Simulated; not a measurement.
# PH₄ (doublet): wave-function methods side by side at scale of all distances = 1.000, 6-31G, part 2 of 2

Gaussian basis; 6-31G, core rule «outside noble gas», up to 5 orbitals frozen.

## Step 14: CASSCF and MRCISD+Q, 9 electrons in 8 orbitals

File in.yaml:

```yaml
crystal:
  periodic: [false, false, false]
  atoms:
    - {symbol: P, position_ang: [0.045627, 0.000000, 0.000000]}
    - {symbol: H, position_ang: [0.161577, 0.000000, -1.514668]}
    - {symbol: H, position_ang: [-0.862630, 1.078238, 0.000000]}
    - {symbol: H, position_ang: [-0.862630, -1.078238, 0.000000]}
    - {symbol: H, position_ang: [0.161577, 0.000000, 1.514668]}
basis:
  gaussian: {orbitals: 6-31G}
magnetization: {spin_polarized: false, initial_magnetization: 1}
correlation: {method: fic_mrcisd_q, electrons: outside_noble_gas, active_space: {window: {electrons: 9, orbitals: 8}, shells: [{species: H, l: s, shell: 1}, {species: P, l: s, shell: 3}, {species: P, l: p, shell: 3}]}}
```

Started as:

```bash
$ dft run in.yaml --threads 1 --pin off --events-out ev --progress --plain --max-ram 2393MiB
```

Output, cut to the lines that bear on the results:

```text
Functional definition: HF
  name "HF"
  cite "Fock, Z. Phys. 61, 126 (1930) doi:10.1007/BF01340294"
  parent pbe
[...]
450 factors; integrals over basis functions are off by at most 1.5e-7 eV
[...]
mean field -9329.73015931 eV, -342.8612594362 hartree, gradient 1.9e-6 eV, S^2 0.750000; 0 other end points of the search recorded, 0 dependent functions left out
reference -9329.73015931 eV, -342.8612594362 hartree; 10, 9 occupied and 11, 12 virtual orbitals, 450 factors
state -9331.55465554 eV, -342.9283084360 hartree
contracted CI cycle   1: correlation 0.00000000 eV, 0.0000000000 hartree, residual 6.95e0 eV
contracted CI cycle   2: correlation -0.89881731 eV, -0.0330309270 hartree, residual 1.48e0 eV
contracted CI cycle   3: correlation -0.93755601 eV, -0.0344545479 hartree, residual 2.82e-1 eV
contracted CI cycle   4: correlation -0.93911310 eV, -0.0345117699 hartree, residual 7.89e-2 eV
contracted CI cycle   5: correlation -0.93921713 eV, -0.0345155929 hartree, residual 1.79e-2 eV
contracted CI cycle   6: correlation -0.93922308 eV, -0.0345158117 hartree, residual 4.50e-3 eV
contracted CI cycle   7: correlation -0.93922347 eV, -0.0345158257 hartree, residual 1.15e-3 eV
state -9331.55465554 eV, -342.9283084360 hartree; corrected -9332.51289139 eV, -342.9635229541 hartree
Total energy: -9332.51289139 eV, -342.9635229541 hartree
Checks for a lower state left out: starts, orbital_swaps
```

Run time: 2.7 s. Hardware: 1 thread of Arm Neoverse V1, shared host.

From the report: 1,000 determinants; active occupations 1.99, 1.97, 1.97, 1.97, 1.00, 0.04, 0.03, 0.03.

## Step 15: CASSCF and NEVPT2, 9 electrons in 8 orbitals

Edit in.yaml of step 14 so:

```diff
@@ -11,2 +11,2 @@
 magnetization: {spin_polarized: false, initial_magnetization: 1}
-correlation: {method: fic_mrcisd_q, electrons: outside_noble_gas, active_space: {window: {electrons: 9, orbitals: 8}, shells: [{species: H, l: s, shell: 1}, {species: P, l: s, shell: 3}, {species: P, l: p, shell: 3}]}}
+correlation: {method: sc_nevpt2, electrons: outside_noble_gas, active_space: {window: {electrons: 9, orbitals: 8}, shells: [{species: H, l: s, shell: 1}, {species: P, l: s, shell: 3}, {species: P, l: p, shell: 3}]}}
```

Launched as before.

Output:

```text
Functional definition: HF
  name "HF"
  cite "Fock, Z. Phys. 61, 126 (1930) doi:10.1007/BF01340294"
  parent pbe
  exchange = exact_x
  correlation = 0
450 factors; integrals over basis functions are off by at most 1.5e-7 eV
mean field evaluation 1: about -9329.3897 eV, gradient 8.1e0 eV
mean field evaluation 2: about -9329.3940 eV, gradient 8.1e0 eV
mean field evaluation 4: about -9329.7296 eV, gradient 2.7e-1 eV
mean field evaluation 8: about -9329.7302 eV, gradient 1.4e-6 eV
mean field -9329.73015931 eV, -342.8612594362 hartree, gradient 1.9e-6 eV, S^2 0.750000; 0 other end points of the search recorded, 0 dependent functions left out
reference -9329.73015931 eV, -342.8612594362 hartree; 10, 9 occupied and 11, 12 virtual orbitals, 450 factors
state -9331.55465554 eV, -342.9283084360 hartree
state -9331.55465554 eV, -342.9283084360 hartree; corrected -9332.29237776 eV, -342.9554192276 hartree
Total energy: -9332.29237776 eV, -342.9554192276 hartree
Checks for a lower state left out: starts, orbital_swaps
```

Wall time 2 s (1 thread of Arm Neoverse V1, shared host).

From the report: 1,000 determinants; active occupations 1.99, 1.97, 1.97, 1.97, 1.00, 0.04, 0.03, 0.03.

## Step 16: Full CI

Edit in.yaml of step 15 so:

```diff
@@ -11,2 +11,2 @@
 magnetization: {spin_polarized: false, initial_magnetization: 1}
-correlation: {method: sc_nevpt2, electrons: outside_noble_gas, active_space: {window: {electrons: 9, orbitals: 8}, shells: [{species: H, l: s, shell: 1}, {species: P, l: s, shell: 3}, {species: P, l: p, shell: 3}]}}
+correlation: {method: fci, electrons: outside_noble_gas}
```

Same command.

Output:

```text
Functional definition: HF
  name "HF"
  cite "Fock, Z. Phys. 61, 126 (1930) doi:10.1007/BF01340294"
  parent pbe
  exchange = exact_x
  correlation = 0
450 factors; integrals over basis functions are off by at most 1.5e-7 eV
mean field evaluation 1: about -9329.3897 eV, gradient 8.1e0 eV
mean field evaluation 2: about -9329.3940 eV, gradient 8.1e0 eV
mean field evaluation 4: about -9329.7296 eV, gradient 2.7e-1 eV
mean field evaluation 8: about -9329.7302 eV, gradient 1.4e-6 eV
mean field -9329.73015931 eV, -342.8612594362 hartree, gradient 1.9e-6 eV, S^2 0.750000; 0 other end points of the search recorded, 0 dependent functions left out
mean field evaluation 16: about -9329.9296 eV, gradient 7.5e-1 eV
5 core orbitals not correlated: weight in the atoms' cores, before any rotation towards them, 1.000 or more for the frozen orbitals, at most 0.000 for the correlated occupied ones
reference -9329.73015931 eV, -342.8612594362 hartree; 5, 4 occupied and 11, 12 virtual orbitals, 450 factors
state -9332.51878504 eV, -342.9637395417 hartree
Total energy: -9332.51878504 eV, -342.9637395417 hartree
```

It took 14 s on 1 thread of Arm Neoverse V1, shared host.

From the report: 1,989,600 determinants, symmetry A1.

## Step 17: How many determinants matter

Natural occupations of the FCI state about the gap (report; correlated orbitals 1 to 10): 1.984, 1.963, 1.962, 1.960, 1.001, 0.037, 0.034, 0.028, 0.009, 0.005. The count of effectively unpaired electrons, Σ n²(2 − n)², is 1.03; a single determinant of this spin has 1.

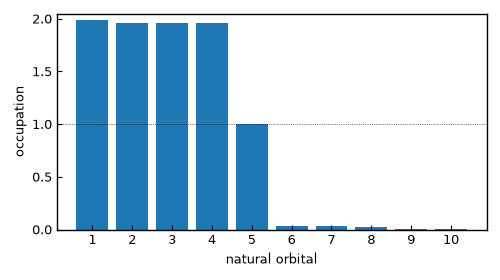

Natural occupations of the FCI state.

## Step 18: The ladder

The yardstick is full CI for this spin, exact in this basis with these frozen cores. Rows without a time come out of other runs: HF, MP2 and CCSD of CCSD(T), CCSDT of CCSDT(Q), CASSCF and MRCISD of the multireference runs. The times of RCCSD(T), UCCSD(T) include forces.

Differences are taken before rounding.

| method | energy from the lowest RHF (kcal/mol) | from FCI (kcal/mol) | time |
| --- | --- | --- | --- |
| RHF | 0.00 | +64.31 |  |
| UHF | -4.88 | +59.43 |  |
| RMP2 | -47.39 | +16.92 |  |
| UMP2 | -47.60 | +16.71 |  |
| CISD | -60.57 | +3.74 | 0.54 s |
| RCCSD | -63.31 | +1.01 |  |
| UCCSD | -63.36 | +0.95 |  |
| RCCSD(T) | -64.03 | +0.28 | 0.48 s |
| UCCSD(T) | -64.03 | +0.28 | 0.48 s |
| BCCD(T) | -64.03 | +0.28 | 0.48 s |
| RCCSDT | -64.26 | +0.05 |  |
| UCCSDT | -64.27 | +0.04 |  |
| CISDTQ | -64.23 | +0.09 | 2.4 s |
| RCCSDT(Q) | -64.30 | +0.01 | 3.1 s |
| UCCSDT(Q) | -64.30 | +0.01 | 2.7 s |
| RCCSDTQ | -64.31 | 0.00 | 23 s |
| UCCSDTQ | -64.31 | 0.00 | 23 s |
| CASSCF pair | -12.61 | +51.70 |  |
| NEVPT2 pair | -51.83 | +12.48 | 0.24 s |
| MRCISD pair | -61.64 | +2.67 |  |
| MRCISD+Q pair | -64.30 | +0.02 | 0.51 s |
| CASSCF valence | -42.08 | +22.23 |  |
| NEVPT2 valence | -59.09 | +5.22 | 2 s |
| MRCISD valence | -63.74 | +0.57 |  |
| MRCISD+Q valence | -64.18 | +0.14 | 2.7 s |
| FCI | -64.31 | 0 | 14 s |

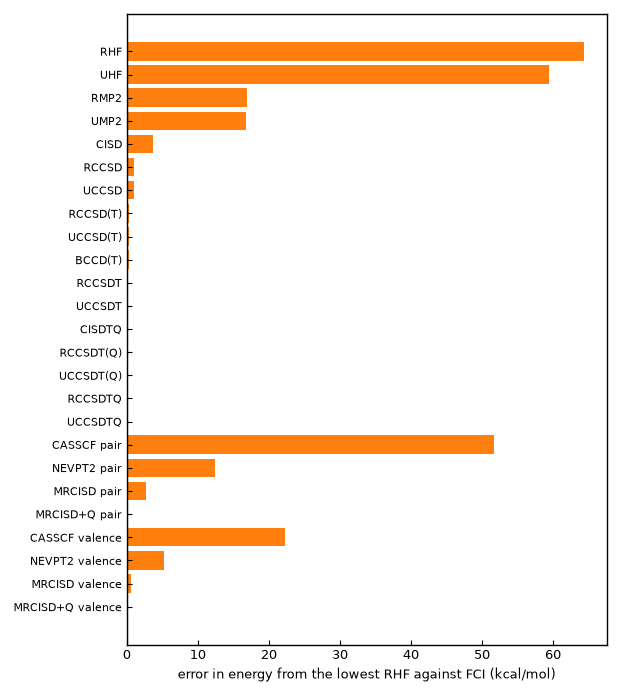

Deviations from FCI, method by method.

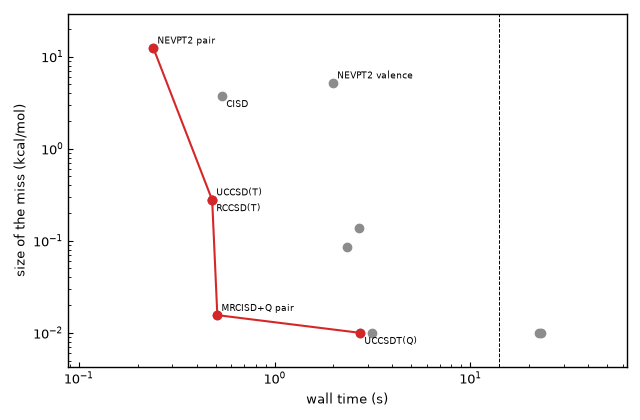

Accuracy for the time spent; red marks the levels that beat every quicker one drawn (of those quicker than the yardstick), and the dashed line is the time of FCI. Only those levels and the largest misses are named. Misses under 0.01 kcal/mol are drawn at that value. Times are from a shared host.

## Step 19: Results

This closing draws on all 2 parts.

| quantity | value |
| --- | --- |
| FCI below the RHF energy | -2.7888 eV |
| RMP2 from FCI | +16.92 kcal/mol |
| UMP2 from FCI | +16.71 kcal/mol |
| RCCSD from FCI | +1.01 kcal/mol |
| RCCSD(T) from FCI | +0.28 kcal/mol |
| UCCSD(T) from FCI | +0.28 kcal/mol |
| RCCSDT(Q) from FCI | +0.01 kcal/mol |
| UCCSDT(Q) from FCI | +0.01 kcal/mol |
| NEVPT2 pair from FCI | +12.48 kcal/mol |
| MRCISD+Q pair from FCI | +0.02 kcal/mol |
| NEVPT2 valence from FCI | +5.22 kcal/mol |
| levels within 1 kcal/mol (43 meV) | UCCSD, RCCSD(T), UCCSD(T), BCCD(T), RCCSDT, UCCSDT, CISDTQ, RCCSDT(Q), UCCSDT(Q), RCCSDTQ, UCCSDTQ, MRCISD+Q pair, MRCISD valence, MRCISD+Q valence |
| T1 diagnostic | 0.021 |
| effectively unpaired electrons | 1.03 |

What this shows: RCCSD(T) lands +0.28 kcal/mol from the yardstick (0.4 % of the correlation energy). One determinant dominates. Of the multireference levels listed MRCISD+Q pair comes nearest in total energy (+0.02 kcal/mol), which doesn't show that its space is the better one. These misses are within one basis, not against nature; the frozen cores of restricted and unrestricted runs differ, which can shift their rows.

For cost: UCCSDT(Q) gets within 0.01 kcal/mol in 2.7 s, where FCI took 14 s; the quickest level in the cost chart, NEVPT2 pair, takes 0.24 s and misses by 12.48 kcal/mol.
